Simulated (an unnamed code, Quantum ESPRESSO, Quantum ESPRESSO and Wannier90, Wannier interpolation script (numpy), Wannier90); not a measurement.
**Spin Hall response of Cr**

Aim: the intrinsic spin Hall conductivity of Cr and its change with filling.

Main program and level: Quantum ESPRESSO and Wannier90; PBE, plane waves, spinors with spin–orbit coupling; Wannier interpolation.

## Step 1: Set-up

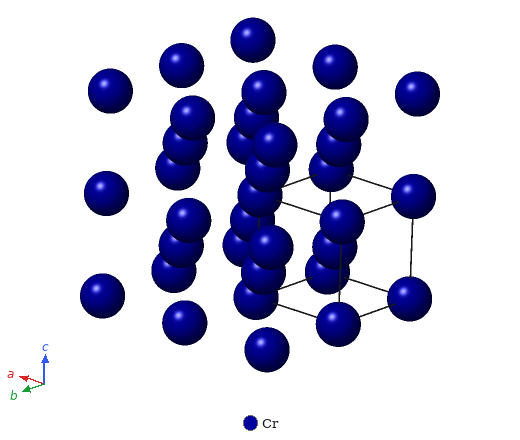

The starting structure, seen from a free direction (chromium blue). 2×2×2 cells are drawn. This picture shows the conventional cell, with its axes. Some periodic images of atoms are drawn too.

The cell is taken from the Crystallography Open Database. 

## Step 2: Self-consistent run

Without spin–orbit coupling the anomalous Hall conductivity of a collinear magnet vanishes, so the run uses two-component states. It also sets the energy scale for the windows of the Wannier step. With the coupling on, the direction of the moments lowers the symmetry and decides which components may be finite.

Starting order: parallel moments, majority spin along (0.00, 0.00, 1.00).

The input, scf.in:

```
&control
  calculation = 'scf', prefix = 'w', outdir = './tmp', pseudo_dir = './pseudo'
/
&system
  ibrav = 0, nat = 1, ntyp = 1
  ecutwfc = 80
  occupations = 'smearing', smearing = 'fd', degauss = 0.003675
  nbnd = 29
  noncolin = .true., lspinorb = .true.
  starting_magnetization(1) = 0.268, angle1(1) = 0.0000, angle2(1) = 0.0000
/
&electrons
  conv_thr = 1e-09, mixing_beta = 0.4, mixing_mode = 'local-TF', electron_maxstep = 100
/
CELL_PARAMETERS angstrom
 -1.44195000 1.44195000 1.44195000
 1.44195000 -1.44195000 1.44195000
 1.44195000 1.44195000 -1.44195000
ATOMIC_SPECIES
 Cr 1.0 Cr.upf
ATOMIC_POSITIONS crystal
 Cr 0.00000000 0.00000000 0.00000000
K_POINTS automatic
 7 7 7 0 0 0
```

Started as:

```
$ OMP_NUM_THREADS=1 mpirun -n 2 pw.x -nk 2 -in scf.in > scf.out
```

Log:

```text
[excerpt: banner, timings and solver notes left out]
Program PWSCF v.7.5 starts
     bravais-lattice index     =            0
     lattice parameter (alat)  =       4.7196  a.u.
     unit-cell volume          =      80.9296 (a.u.)^3
     number of atoms/cell      =            1
     number of atomic types    =            1
     number of electrons       =        14.00
     number of Kohn-Sham states=           29
     kinetic-energy cutoff     =      80.0000  Ry
     charge density cutoff     =     320.0000  Ry
     scf convergence threshold =      1.0E-09
     mixing beta               =       0.4000
     number of iterations used =            8  local-TF  mixing
     Exchange-correlation= PBE
                           (   1   4   3   4   0   0   0)
     Noncollinear calculation with spin-orbit
     celldm(1)=   4.719649  celldm(2)=   0.000000  celldm(3)=   0.000000
     celldm(4)=   0.000000  celldm(5)=   0.000000  celldm(6)=   0.000000
     crystal axes: (cart. coord. in units of alat)
               a(1) = (  -0.577350   0.577350   0.577350 )
               a(2) = (   0.577350  -0.577350   0.577350 )
               a(3) = (   0.577350   0.577350  -0.577350 )
     reciprocal axes: (cart. coord. in units 2 pi/alat)
               b(1) = ( -0.000000  0.866025  0.866025 )
               b(2) = (  0.866025 -0.000000  0.866025 )
               b(3) = (  0.866025  0.866025  0.000000 )
     PseudoPot. # 1 for Cr read from file:
     ./pseudo/Cr.upf
     Pseudo is Norm-conserving + core correction, Zval = 14.0
     Generated using ONCVPSP code by D. R. Hamann
     atomic species   valence    mass     pseudopotential
     Cr               14.00     1.00000     Cr( 1.00)
     16 Sym. Ops., with inversion, found
   Cartesian axes
     site n.     atom                  positions (alat units)
         1        Cr     tau(   1) = (   0.0000000   0.0000000   0.0000000  )
     number of k points=    40  Fermi-Dirac smearing, width (Ry)=  0.0037
                       cart. coord. in units 2pi/alat
        k(    1) = (   0.0000000   0.0000000   0.0000000), wk =   0.0029155
        k(    2) = (   0.1237179   0.1237179   0.0000000), wk =   0.0116618
        k(    3) = (   0.2474358   0.2474358   0.0000000), wk =   0.0116618
        k(    4) = (   0.3711537   0.3711537   0.0000000), wk =   0.0116618
        k(    5) = (   0.2474358   0.1237179   0.1237179), wk =   0.0466472
        k(    6) = (   0.3711537   0.2474358   0.1237179), wk =   0.0466472
        k(    7) = (   0.4948717   0.3711537   0.1237179), wk =   0.0233236
        k(    8) = (   0.4948717   0.2474358   0.2474358), wk =   0.0466472
[... cut ...]
          k = 0.0000 0.4949 0.0000 (   980 PWs)   bands (ev):
   -52.8421 -52.8413 -24.9688 -24.9685 -23.9846 -23.9841 -23.8857 -23.8857
    15.3323  15.3326  16.5824  16.5829  18.8017  18.8017  18.8469  18.8470
    19.9251  19.9260  21.9585  21.9590  35.0944  35.0944  35.2254  35.2254
    36.0773  36.0775  37.7074  37.7075  51.8394
          k =-0.1237 0.6186-0.0000 (   965 PWs)   bands (ev):
   -52.7917 -52.7909 -25.0632 -25.0629 -24.1026 -24.1023 -23.9397 -23.9395
    15.5040  15.5044  15.8133  15.8137  18.9440  18.9449  19.4348  19.4356
    21.1446  21.1456  24.7054  24.7058  30.0879  30.0884  32.7841  32.7845
    36.2039  36.2041  39.0786  39.0788  46.9772
          k = 0.6186-0.0000-0.1237 (   965 PWs)   bands (ev):
   -52.7917 -52.7909 -25.0632 -25.0629 -24.1027 -24.1022 -23.9398 -23.9393
    15.5040  15.5044  15.8133  15.8137  18.9440  18.9449  19.4348  19.4356
    21.1446  21.1456  24.7054  24.7058  30.0879  30.0884  32.7841  32.7845
    36.2039  36.2041  39.0786  39.0788  46.9772
          k =-0.0000 0.7423-0.0000 (   992 PWs)   bands (ev):
   -52.7479 -52.7470 -25.1171 -25.1168 -24.1103 -24.1098 -24.0899 -24.0899
    14.9518  14.9522  14.9534  14.9538  20.7174  20.7174  20.7627  20.7627
    21.0892  21.0902  27.2184  27.2187  29.9143  29.9143  30.0641  30.0641
    35.6234  35.6237  36.5501  36.5503  42.6968
     the Fermi energy is    18.9324 ev
!    total energy              =    -177.98083335 Ry
     estimated scf accuracy    <          2.6E-10 Ry
     smearing contrib. (-TS)   =      -0.00094804 Ry
     internal energy E=F+TS    =    -177.97988531 Ry
     The total energy is F=E-TS. E is the sum of the following terms:
     one-electron contribution =     -57.10792616 Ry
     hartree contribution      =      36.34316716 Ry
     xc contribution           =     -26.33101671 Ry
     ewald contribution        =    -130.88410961 Ry
     total magnetization       =     0.00     0.00     0.00 Bohr mag/cell
     absolute magnetization    =     0.00 Bohr mag/cell
     convergence has been achieved in  14 iterations
     XML data file, charge density, pseudopotentials, collected wavefunctions
     Called by init_run:
     Called by electrons:
     Called by c_bands:
     Called by *egterg:
     Called by h_psi:
                                        0.00s GPU  (     918 calls)
     General routines
     Parallel routines
=------------------------------------------------------------------------------=
   JOB DONE.
=------------------------------------------------------------------------------=
=------------------------------------------------------------------------------=
   JOB DONE.
=------------------------------------------------------------------------------=
```

Run time: 22 s. Hardware: 2 MPI ranks of Arm Neoverse V2, shared host.

Numbers from this step:

```yaml
fermi_energy: 18.93 eV
magnetization: 0, 0, 0 μB
absolute_magnetization: 0 μB
```

Spin moment in the sphere by atom:

| atom | x (μB) | y (μB) | z (μB) | size |
| --- | --- | --- | --- | --- |
| Cr1 | 0.0000 | 0.0000 | 0.0006 | 0.0006 |

The moments are lost.

## Step 3: States along a path

A path that lies mostly off the mesh serves as the test of the interpolation.

The input, bands.in:

```
&control
  calculation = 'bands', prefix = 'w', outdir = './tmp', pseudo_dir = './pseudo', verbosity = 'low'
/
&system
  ibrav = 0, nat = 1, ntyp = 1
  ecutwfc = 80
  occupations = 'smearing', smearing = 'fd', degauss = 0.003675
  nbnd = 29
  noncolin = .true., lspinorb = .true.
  starting_magnetization(1) = 0.268, angle1(1) = 0.0000, angle2(1) = 0.0000
/
&electrons
  conv_thr = 1e-09, mixing_beta = 0.4, mixing_mode = 'local-TF', electron_maxstep = 100, diago_full_acc = .true.
/
CELL_PARAMETERS angstrom
 -1.44195000 1.44195000 1.44195000
 1.44195000 -1.44195000 1.44195000
 1.44195000 1.44195000 -1.44195000
ATOMIC_SPECIES
 Cr 1.0 Cr.upf
ATOMIC_POSITIONS crystal
 Cr 0.00000000 0.00000000 0.00000000
K_POINTS crystal_b
6
 0.00000000 0.00000000 0.00000000 10
 0.50000000 -0.50000000 0.50000000 10
 -0.00000000 0.00000000 0.50000000 10
 0.00000000 0.00000000 0.00000000 10
 0.25000000 0.25000000 0.25000000 10
 0.50000000 -0.50000000 0.50000000 10
```

Started as:

```
$ OMP_NUM_THREADS=1 mpirun -n 2 pw.x -nk 2 -in bands.in > bands.out
```

Log:

```text
[excerpt: banner, timings and solver notes left out]
[banner, memory and clock lines left out]
     bravais-lattice index     =            0
     lattice parameter (alat)  =       4.7196  a.u.
     unit-cell volume          =      80.9296 (a.u.)^3
     number of atoms/cell      =            1
     number of atomic types    =            1
     number of electrons       =        14.00
     number of Kohn-Sham states=           29
     kinetic-energy cutoff     =      80.0000  Ry
     charge density cutoff     =     320.0000  Ry
     Exchange-correlation= PBE
[...]
The potential is recalculated from file :
     ./tmp/w.save/charge-density
     Starting wfcs are   20 randomized atomic wfcs +    9 random wfcs
     Band Structure Calculation
MPI_ABORT was invoked on rank 1 in communicator MPI_COMM_WORLD
  Errorcode: 80
NOTE: invoking MPI_ABORT causes Open MPI to kill all MPI processes.
You may or may not see output from other processes, depending on
exactly when Open MPI kills them.
"abort". This may have caused other processes in the application to be
terminated by signals sent by prterun (as reported here).
"abort". This may have caused other processes in the application to be
terminated by signals sent by prterun (as reported here).
```

The job ended after 12 s (2 MPI ranks).

The run ended with an error.

## Step 4: Non-self-consistent run

This interface needs every point of a uniform mesh, without symmetry, and many empty states for the outer window.

The input, nscf.in:

```
&control
  calculation = 'nscf', prefix = 'w', outdir = './tmp', pseudo_dir = './pseudo', verbosity = 'low'
/
&system
  ibrav = 0, nat = 1, ntyp = 1
  ecutwfc = 80
  occupations = 'smearing', smearing = 'fd', degauss = 0.003675
  nbnd = 46
  noncolin = .true., lspinorb = .true.
  starting_magnetization(1) = 0.268, angle1(1) = 0.0000, angle2(1) = 0.0000
  nosym = .true., noinv = .true.
/
&electrons
  conv_thr = 1e-09, mixing_beta = 0.4, mixing_mode = 'local-TF', electron_maxstep = 100, diago_full_acc = .true.
/
CELL_PARAMETERS angstrom
 -1.44195000 1.44195000 1.44195000
 1.44195000 -1.44195000 1.44195000
 1.44195000 1.44195000 -1.44195000
ATOMIC_SPECIES
 Cr 1.0 Cr.upf
ATOMIC_POSITIONS crystal
 Cr 0.00000000 0.00000000 0.00000000
K_POINTS crystal
343
 0.0000000000 0.0000000000 0.0000000000 0.00291545
 0.0000000000 0.0000000000 0.1428571429 0.00291545
 0.0000000000 0.0000000000 0.2857142857 0.00291545
 ... (the rest of the uniform mesh)
```

Started as:

```
$ OMP_NUM_THREADS=1 mpirun -n 2 pw.x -nk 2 -in nscf.in > nscf.out
```

Log:

```text
[excerpt: banner, timings and solver notes left out]
[banner, memory and clock lines left out]
     bravais-lattice index     =            0
     lattice parameter (alat)  =       4.7196  a.u.
     unit-cell volume          =      80.9296 (a.u.)^3
     number of atoms/cell      =            1
     number of atomic types    =            1
     number of electrons       =        14.00
     number of Kohn-Sham states=           46
     kinetic-energy cutoff     =      80.0000  Ry
     charge density cutoff     =     320.0000  Ry
[...]
new r_m :   0.4125 (alat units)  1.9469 (a.u.) for type    1
     The potential is recalculated from file :
     ./tmp/w.save/charge-density
     Starting wfcs are   20 randomized atomic wfcs +   26 random wfcs
     Band Structure Calculation
     End of band structure calculation
     Number of k-points >= 100: set verbosity='high' to print the bands.
     the Fermi energy is    18.9323 ev
     (compare with:    18.9324 eV, computed in scf)
     XML data file, pseudopotentials, collected wavefunctions
                                        0.00s GPU  (    5109 calls)
                                        0.00s GPU  (    5109 calls)
```

Run time: 2.5 min. Hardware: 2 MPI ranks.

## Step 5: Overlaps, projections and spin matrices

Overlaps between neighbouring points give spreads and the position operator; the spin matrices serve the spin current.

The input, pw2wan.in:

```
&inputpp
  outdir = './tmp', prefix = 'w', seedname = 'w'
  write_mmn = .true., write_amn = .true., write_spn = .true., spn_formatted = .true.
/
```

Started as:

```
$ OMP_NUM_THREADS=1 mpirun -n 2 pw2wannier90.x -in pw2wan.in > pw2wannier90.out
```

Log:

```text
[excerpt: banner, timings and solver notes left out]
[banner, memory and clock lines left out]
     Reading nscf_save data
     ./tmp/w.save/
     IMPORTANT: XC functional enforced from input :
     Exchange-correlation= PBE
                           (   1   4   3   4   0   0   0)
     Any further DFT definition will be discarded
     Please, verify this is what you really want
     Reading collected, re-writing distributed wavefunctions
      Spin CASE ( non-collinear )
  Wannier mode is: standalone
  -----------------
  *** Reading nnkp
  -----------------
[...]
0.000000    0.000000    0.000000  0  1  1    1.000000
    0.000000    0.000000    0.000000  1  1  1    1.000000
[... cut ...]
  AMN calculated
  ---------------
  *** Compute  M
  ---------------
  Number of local k points =      343
     341     342     343
  MMN calculated
  ------------------
  *** Compute  Spin
  ------------------
  Number of local k points =      343
     341     342     343
  SPIN calculated
  *** Orbital terms are not computed
  *** SHC terms are not computed
  ----------------
  *** Write bands
  ----------------
  *** Plot info is not printed
  *** Parity info is not printed
  ------------
  *** Stop pp
  ------------
     Internal routines:
     Internal routines:
```

Elapsed: 50 s, on 2 MPI ranks; 99 s of CPU time.

## Step 6: Wannier90

The subspace is chosen for smoothness across the zone with the frozen states kept; with no localisation steps the functions are the projections of the trial orbitals on that subspace.

The input, w.win:

```
num_wann = 18
num_bands = 38
exclude_bands = 1-8
dis_win_max = 69.52
dis_froz_max = 21.93
dis_num_iter = 100
dis_conv_tol = 1e-7
dis_mix_ratio = 0.8
num_iter = 0
conv_tol = 1e-6
conv_window = 4
num_print_cycles = 50
guiding_centres = true
spinors = true
spn_formatted = true
write_u_matrices = true
begin projections
f=0.000000,0.000000,0.000000:s;p;d
end projections
begin unit_cell_cart
ang
 -1.44195000 1.44195000 1.44195000
 1.44195000 -1.44195000 1.44195000
 1.44195000 1.44195000 -1.44195000
end unit_cell_cart
begin atoms_frac
Cr 0.00000000 0.00000000 0.00000000
end atoms_frac
mp_grid = 7 7 7
begin kpoints
 0.0000000000 0.0000000000 0.0000000000
 0.0000000000 0.0000000000 0.1428571429
 0.0000000000 0.0000000000 0.2857142857
 ... (the rest of the uniform mesh)
end kpoints
```

Started as:

```
$ OMP_NUM_THREADS=1 mpirun -n 2 wannier90.x w > wannier90.out
```

Log:

```text
[excerpt: banners, tables of k-points and intermediate centres left out]
                                    SYSTEM
                                    ------
                              Lattice Vectors (Ang)
                    a_1    -1.441950   1.441950   1.441950
                    a_2     1.441950  -1.441950   1.441950
                    a_3     1.441950   1.441950  -1.441950
                   Unit Cell Volume:      11.99252  (Ang^3)
                        Reciprocal-Space Vectors (Ang^-1)
                    b_1    -0.000000   2.178711   2.178711
                    b_2     2.178711  -0.000000   2.178711
                    b_3     2.178711   2.178711  -0.000000
 *----------------------------------------------------------------------------*
 |   Site       Fractional Coordinate          Cartesian Coordinate (Ang)     |
 +----------------------------------------------------------------------------+
 | cr   1   0.00000   0.00000   0.00000   |    0.00000   0.00000   0.00000    |
 *----------------------------------------------------------------------------*
                                ------------
                                K-POINT GRID
                                ------------
             Grid size =  7 x  7 x  7      Total points =  343
 *---------------------------------- MAIN ------------------------------------*
 |  Number of Wannier Functions               :                18             |
 |  Number of Objective Wannier Functions     :                18             |
 |  Number of input Bloch states              :                38             |
 |  Output verbosity (1=low, 5=high)          :                 1             |
[... cut ...]
 |  Iter     Omega_I(i-1)      Omega_I(i)      Delta (frac.)    Time   |<-- DIS
 +---------------------------------------------------------------------+<-- DIS
[... further iterations ...]
             <<<      Delta < 1.000E-07  over  3 iterations     >>>
             <<< Disentanglement convergence criteria satisfied >>>
        Final Omega_I    11.17669271 (Ang^2)
 +----------------------------------------------------------------------------+
 Writing checkpoint file w.chk... done
 *------------------------------- WANNIERISE ---------------------------------*
[... further iterations ...]
 | Iter  Delta Spread     RMS Gradient      Spread (Ang^2)  |<-- CONV
 +--------------------------------------------------------------------+<-- CONV
 Initial State
      0     0.199E+02     0.0000000000       19.8756341452  <-- CONV
 Final State
  WF centre and spread    1  ( -0.000000, -0.000000,  0.000000 )     1.75762094
  WF centre and spread    2  ( -0.000000, -0.000000,  0.000000 )     1.75763138
  WF centre and spread    3  (  0.000000, -0.000000,  0.000000 )     1.69791025
  WF centre and spread    4  ( -0.000000, -0.000000, -0.000000 )     1.69791883
  WF centre and spread    5  ( -0.000000, -0.000000, -0.000000 )     1.69791058
  WF centre and spread    6  (  0.000000, -0.000000,  0.000000 )     1.69791912
  WF centre and spread    7  (  0.000000,  0.000000, -0.000000 )     1.69791058
  WF centre and spread    8  ( -0.000000,  0.000000,  0.000000 )     1.69791912
  WF centre and spread    9  ( -0.000000,  0.000000,  0.000000 )     0.63837678
  WF centre and spread   10  (  0.000000,  0.000000, -0.000000 )     0.63838711
  WF centre and spread   11  (  0.000000,  0.000000, -0.000000 )     0.60322317
  WF centre and spread   12  ( -0.000000, -0.000000,  0.000000 )     0.60323200
  WF centre and spread   13  (  0.000000, -0.000000, -0.000000 )     0.60322317
  WF centre and spread   14  (  0.000000, -0.000000, -0.000000 )     0.60323200
  WF centre and spread   15  ( -0.000000,  0.000000,  0.000000 )     0.63837677
  WF centre and spread   16  (  0.000000,  0.000000, -0.000000 )     0.63838716
  WF centre and spread   17  (  0.000000, -0.000000,  0.000000 )     0.60322320
  WF centre and spread   18  ( -0.000000, -0.000000,  0.000000 )     0.60323198
  Sum of centres and spreads (  0.000000,  0.000000,  0.000000 )    19.87563415
         Spreads (Ang^2)       Omega I      =    11.176692713
        ================       Omega D      =     0.000010705
                               Omega OD     =     8.698930727
    Final Spread (Ang^2)       Omega Total  =    19.875634145
 Writing checkpoint file w.chk... done
 *---------------------------------------------------------------------------*
 |                               PLOTTING                                    |
 *---------------------------------------------------------------------------*
 All done: wannier90 exiting
```

This step gave:

```
gauge-invariant spread : 11.18 Å²
diagonal spread        : 1.07e-5 Å²
off-diagonal spread    : 8.699 Å²
total spread           : 19.88 Å²
```

[end of part 1 of 2]

[Logs and program files are shortened in this print: banners, set-up blocks, solver, clock and traceback lines can be left out without a mark of their own.]

[Logs are printed without paths, hosts, clocks, repeated set-up lines and the standing remarks that a program may print on its own settings, such as how far it seeks lower states.]

[Hosts, paths, dates, database ids (printed as entryN), source tags and the programs' standing remarks are cut or masked in the printed files.]

[Where a cell is said to come from a database of computed structures, the database is the Materials Project.]

[Lattice constants of own cells that a recipe calls measured were typed without a cited source.]
